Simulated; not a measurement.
# AlSiP (singlet): correlated methods under varied settings at a displaced geometry (v2)

What do other methods and options give for AlSiP (singlet) at this geometry, and how long do they take?

Computed with an electronic-structure code, Gaussian basis. Level: the settings change from run to run.

31 further runs of the same task are left out: 22 that didn't finish, 9 set aside as unsound or not needed.

### Step 1. What is computed

The geometry is a PBE0/def2-TZVP stationary point (not a proven minimum) with its atoms shifted at random (size 0.100 Å).

3 atoms, charge 0, spin multiplicity 1.

Atoms are counted from 1 here; the program's logs count them from 0.

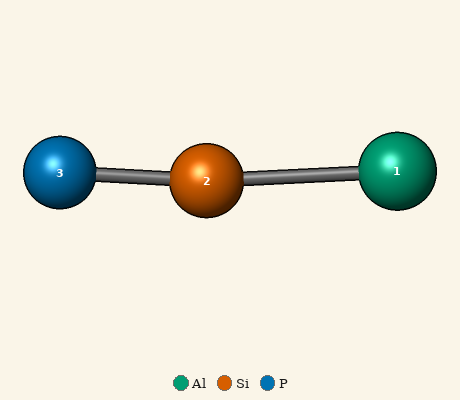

The geometry (aluminium teal, silicon orange, phosphorus blue); atoms are numbered from 1 in the order of the file.

Coordinates:

```
Al    0.0844    0.0052    2.3792
Si   -0.0805    0.0136   -0.1976
P    -0.0039   -0.0188   -2.1817
```

### Step 2. NEVPT2(4,2)/cc-pVDZ

in.yaml

```yaml
crystal:
  periodic: [false, false, false]
  atoms:
    - {symbol: Al, position_ang: [0.084376, 0.005225, 2.379231]}
    - {symbol: Si, position_ang: [-0.080498, 0.013599, -0.197575]}
    - {symbol: P, position_ang: [-0.003878, -0.018825, -2.181656]}
basis:
  gaussian: {orbitals: cc-pVDZ, point_charges: [{charge: 1.00, position_ang: [4.738, -0.286, 0.716]}]}
correlation: {method: sc_nevpt2, electrons: valence, active_space: {window: {electrons: 4, orbitals: 2}}}
```

Started as:

```
$ dft run in.yaml --threads 1 --pin off --events-out ev --progress --plain --max-ram 2393MiB
```

The program printed:

```text
Functional definition: HF
  name "HF"
  cite "Fock, Z. Phys. 61, 126 (1930) doi:10.1007/BF01340294"
  parent pbe
  exchange = exact_x
  correlation = 0
559 factors; integrals over basis functions are off by at most 8.5e-4 eV
mean field evaluation 1: about -23713.0295 eV, gradient 1.8e1 eV
mean field evaluation 2: about -23713.2832 eV, gradient 1.8e1 eV
mean field evaluation 4: about -23715.1621 eV, gradient 2.4e0 eV
mean field evaluation 8: about -23715.2233 eV, gradient 2.6e-1 eV
mean field evaluation 16: about -23692.8530 eV, gradient 4.2e1 eV
mean field evaluation 32: about -23713.0295 eV, gradient 1.8e1 eV
mean field -23715.22433549 eV, -871.5184195729 hartree, gradient 6.3e-6 eV, S^2 0.000000; 0 other end points of the search recorded, 0 dependent functions left out; unrestricted orbitals would lower it
reference -23715.22433549 eV, -871.5184195729 hartree; 21, 21 occupied and 33, 33 virtual orbitals, 559 factors
state -23715.22433549 eV, -871.5184195729 hartree
state -23715.22433549 eV, -871.5184195729 hartree; corrected -23721.71490083 eV, -871.7569434497 hartree
WARN: 2 active orbitals are nearly empty or full. The corrections depend on them more than the energy does, and are more stable in an active space without them
Total energy: -23721.71490083 eV, -871.7569434497 hartree
```

Run time: 9.1 s. Hardware: 1 thread of Intel Xeon at 2.50GHz, shared host.

From the report: 1 determinant; active occupations 2.00, 2.00. The report marks this result as in doubt.

### Step 3. HF/cc-pVDZ

in.yaml

```yaml
crystal:
  periodic: [false, false, false]
  atoms:
    - {symbol: Al, position_ang: [0.084376, 0.005225, 2.379231]}
    - {symbol: Si, position_ang: [-0.080498, 0.013599, -0.197575]}
    - {symbol: P, position_ang: [-0.003878, -0.018825, -2.181656]}
basis:
  gaussian: {orbitals: cc-pVDZ}
magnetization: {spin_polarized: true, initial_magnetization: 0}
hamiltonian: {xc: hf}
output: {forces: true, orbitals: {seedname: orbitals}}
```

Launched as before.

The program printed:

```text
Functional definition: HF
  name "HF"
  cite "Fock, Z. Phys. 61, 126 (1930) doi:10.1007/BF01340294"
  parent pbe
  exchange = exact_x
  correlation = 0
559 factors; integrals over basis functions are off by at most 8.5e-4 eV
mean field evaluation 1: about -23712.7296 eV, gradient 1.4e1 eV
mean field evaluation 2: about -23712.9712 eV, gradient 1.4e1 eV
mean field evaluation 4: about -23715.1828 eV, gradient 1.7e0 eV
mean field evaluation 8: about -23715.2474 eV, gradient 1.9e-1 eV
mean field evaluation 16: about -23715.3736 eV, gradient 8.4e-1 eV
mean field evaluation 32: about -23715.6944 eV, gradient 2.7e-2 eV
mean field evaluation 64: about -23715.0673 eV, gradient 3.6e0 eV
mean field evaluation 96: about -23715.5434 eV, gradient 1.0e0 eV
mean field evaluation 128: about -23715.4747 eV, gradient 1.4e0 eV
mean field evaluation 160: about -23714.6747 eV, gradient 4.3e0 eV
mean field evaluation 192: about -23713.9570 eV, gradient 3.4e-1 eV
mean field evaluation 224: about -23713.9357 eV, gradient 6.8e-1 eV
mean field evaluation 256: about -23713.9124 eV, gradient 4.2e-1 eV
mean field evaluation 288: about -23715.2482 eV, gradient 1.1e-2 eV
mean field evaluation 320: about -23711.1350 eV, gradient 6.3e0 eV
mean field evaluation 352: about -23709.4428 eV, gradient 8.2e0 eV
mean field -23715.69446347 eV, -871.5356964575 hartree, gradient 1.8e-7 eV, S^2 1.064513; 9 other end points of the search recorded, 0 dependent functions left out
the calculation of the forces begins
reference -23715.69446347 eV, -871.5356964575 hartree; 21, 21 occupied and 33, 33 virtual orbitals, 559 factors
Total energy: -23715.69446347 eV, -871.5356964575 hartree
Atom 0 at     0.084376     0.005225     2.379231 Å, force     0.017159    -0.003943    -0.074344 eV/Å
Atom 1 at    -0.080498     0.013599    -0.197575 Å, force    -0.129284     0.044782     2.240794 eV/Å
Atom 2 at    -0.003878    -0.018825    -2.181656 Å, force     0.112125    -0.040839    -2.166451 eV/Å
Dipole moment:     0.025944     0.002250     0.803260 e Å
```

Run time: 35 s. Hardware: 1 thread of Intel Xeon at 2.50GHz, shared host.

From the report: ⟨S²⟩ of the determinant 1.065 (pure singlet: 0.00). The determinant is far from a pure spin state, so its energy mixes those of several spin states (harmless only where they are near-degenerate, as at dissociation).

### Step 4. CCSDT on RHF/6-31G

in.yaml

```yaml
crystal:
  periodic: [false, false, false]
  atoms:
    - {symbol: Al, position_ang: [0.084376, 0.005225, 2.379231]}
    - {symbol: Si, position_ang: [-0.080498, 0.013599, -0.197575]}
    - {symbol: P, position_ang: [-0.003878, -0.018825, -2.181656]}
basis:
  gaussian: {orbitals: 6-31G, fitting: {mean_field: def2-universal-jkfit}}
magnetization: {spin_polarized: false}
hamiltonian: {pseudopotentials: {relativity: scalar}}
correlation: {method: ccsdt, electrons: valence}
accuracy: high
scf: {lower_state_search: off}
```

The command is unchanged.

The program printed:

```text
Functional definition: HF
  name "HF"
  cite "Fock, Z. Phys. 61, 126 (1930) doi:10.1007/BF01340294"
  parent pbe
  exchange = exact_x
  correlation = 0
these checks for a lower state are left out or cut short: stability, starts, cluster_reference, orbital_swaps, neighbouring_geometries, increment
384 factors; integrals over basis functions are off by at most 2.5e-4 eV
mean field evaluation 1: about -23756.0000 eV, gradient 1.9e1 eV
mean field evaluation 2: about -23755.8055 eV, gradient 2.3e1 eV
mean field evaluation 4: about -23758.1353 eV, gradient 5.7e-1 eV
mean field evaluation 8: about -23758.1394 eV, gradient 2.3e-8 eV
mean field -23758.13942221 eV, -873.0955199209 hartree, gradient 2.3e-8 eV, S^2 0.000000; 0 other end points of the search recorded, 0 dependent functions left out
15 core orbitals not correlated: weight in the atoms' cores, before any rotation towards them, 1.000 or more for the frozen orbitals, at most 0.000 for the correlated occupied ones
reference -23758.13942221 eV, -873.0955199209 hartree; 6, 6 occupied and 18, 18 virtual orbitals, 384 factors
second order -4.21463772 eV of doubles, -0.00000000 eV of singles
cycle   1  -4.24176778 eV  change   -2.7e-2 eV  update   1.3e-1
cycle   2  -4.57650574 eV  change   -3.3e-1 eV  update   7.2e-2
cycle   3  -4.82380434 eV  change   -2.5e-1 eV  update   3.8e-2
cycle   4  -4.84656475 eV  change   -2.3e-2 eV  update   1.8e-2
cycle   5  -4.84872128 eV  change   -2.2e-3 eV  update   9.6e-3
cycle   6  -4.85892216 eV  change   -1.0e-2 eV  update   5.2e-3
cycle   7  -4.86263436 eV  change   -3.7e-3 eV  update   2.0e-3
cycle   8  -4.86311405 eV  change   -4.8e-4 eV  update   1.1e-3
cycle   9  -4.86325900 eV  change   -1.4e-4 eV  update   3.9e-4
cycle  10  -4.86342555 eV  change   -1.7e-4 eV  update   1.7e-4
cycle  11  -4.86331586 eV  change    1.1e-4 eV  update   9.5e-5
cycle  12  -4.86330178 eV  change    1.4e-5 eV  update   3.3e-5
cycle  13  -4.86330221 eV  change   -4.3e-7 eV  update   1.9e-5
cycle  14  -4.86329401 eV  change    8.2e-6 eV  update   1.1e-5
cycle  15  -4.86328810 eV  change    5.9e-6 eV  update   5.9e-6
cycle  16  -4.86329218 eV  change   -4.1e-6 eV  update   3.1e-6
cycle  17  -4.86329244 eV  change   -2.6e-7 eV  update   1.8e-6
cycle  18  -4.86329325 eV  change   -8.0e-7 eV  update   9.2e-7
cycle  19  -4.86329388 eV  change   -6.4e-7 eV  update   4.6e-7
cycle  20  -4.86329403 eV  change   -1.4e-7 eV  update   2.1e-7
cycle  21  -4.86329402 eV  change    8.0e-9 eV  update   1.2e-7
cycle  22  -4.86329402 eV  change   -5.8e-9 eV  update   6.8e-8
cycle  23  -4.86329399 eV  change    3.4e-8 eV  update   3.8e-8
cycle  24  -4.86329400 eV  change   -7.6e-9 eV  update   3.8e-8
cycle  25  -4.86329398 eV  change    1.8e-8 eV  update   1.8e-8
cycle  26  -4.86329397 eV  change    6.5e-9 eV  update   1.1e-8
cycle  27  -4.86329397 eV  change    2.1e-9 eV  update   4.2e-9
cycle  28  -4.86329397 eV  change    1.3e-9 eV  update   2.3e-9
cycle  29  -4.86329397 eV  change    1.1e-9 eV  update   1.0e-9
cycle  30  -4.86329397 eV  change   6.0e-10 eV  update  5.1e-10
Total energy: -23763.00271618 eV, -873.2742426778 hartree
Relativity: scalar
Checks for a lower state left out: stability, starts, cluster_reference, orbital_swaps, neighbouring_geometries, increment
```

Run time: 8 s. Hardware: 1 thread of Intel Xeon at 2.50GHz, shared host.

From the report: correlation -4.8633 eV; T1 0.020; largest double amplitude 0.10.

### Step 5. The runs in one table

 † marks a result that the program doubts.

| level | correlated | functions | energy (eV) | time |
| --- | --- | --- | --- | --- |
| NEVPT2(4,2)/cc-pVDZ (beside a point charge) † | valence | 54 | -23721.7149 | 9.1 s |
| HF/cc-pVDZ |  | 54 | -23715.6945 | 35 s |
| CCSDT on RHF/6-31G (relativity set) | valence | 39 | -23763.0027 | 8 s |

### Step 6. Results

| quantity | value |
| --- | --- |
| runs | 3 |
| quickest | CCSDT on RHF/6-31G (relativity set), 8 s |
| slowest | HF/cc-pVDZ, 35 s |

Total energies in different bases, with other cores or another treatment of relativity can't be set against each other. HF/cc-pVDZ took 4 times as long as CCSDT on RHF/6-31G (relativity set); the jobs differ in more than the method.
